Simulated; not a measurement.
# Thermal conductivity of AlAs

AlAs in the cubic space group F4̄3m; a = 5.678 Å. r²SCAN force constants from the program, at the computed lattice constants; third-order terms from a 3 × 3 × 3 supercell, between atoms up to 4.2 Å apart, 19 × 19 × 19 phonon wavevectors.

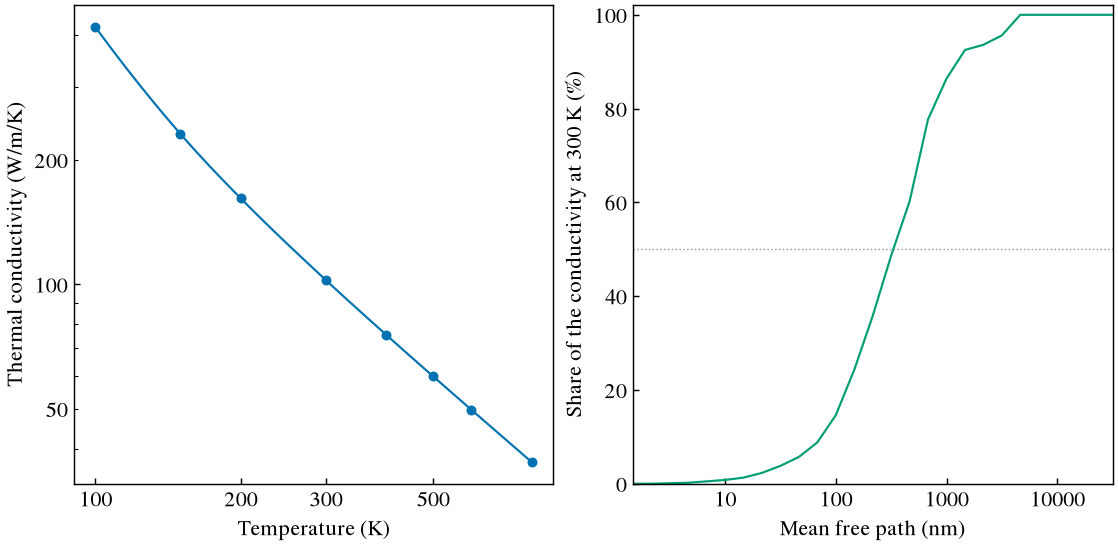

At 300 K the lattice conducts 100 W/m/K. From 300 K up the conductivity falls as T to the power −1.03, close to the 1/T that scattering between three phonons gives. In the relaxation-time approximation half of the heat at 300 K is carried by phonons with mean free paths under 330 nm. A film or grain of 300 nm would therefore conduct clearly worse than the bulk. Steps at the longest paths come from the finite mesh of wavevectors. Three-phonon scattering is included, solved beyond the relaxation-time approximation. Four-phonon processes, which would lower the values, aren't included, nor are surfaces and defects, which limit real samples at low temperature.

The run (finite-displacement phonons and thermal conductivity, r2SCAN, AlAs, 2 atoms in the unit cell, k-mesh 6×6×6, cutoff 500 eV, q-mesh 6×6×6, third-order supercell 3×3×3, dense mesh 19×19×19) took 50 min on 16 threads of Arm Neoverse N1, shared host.
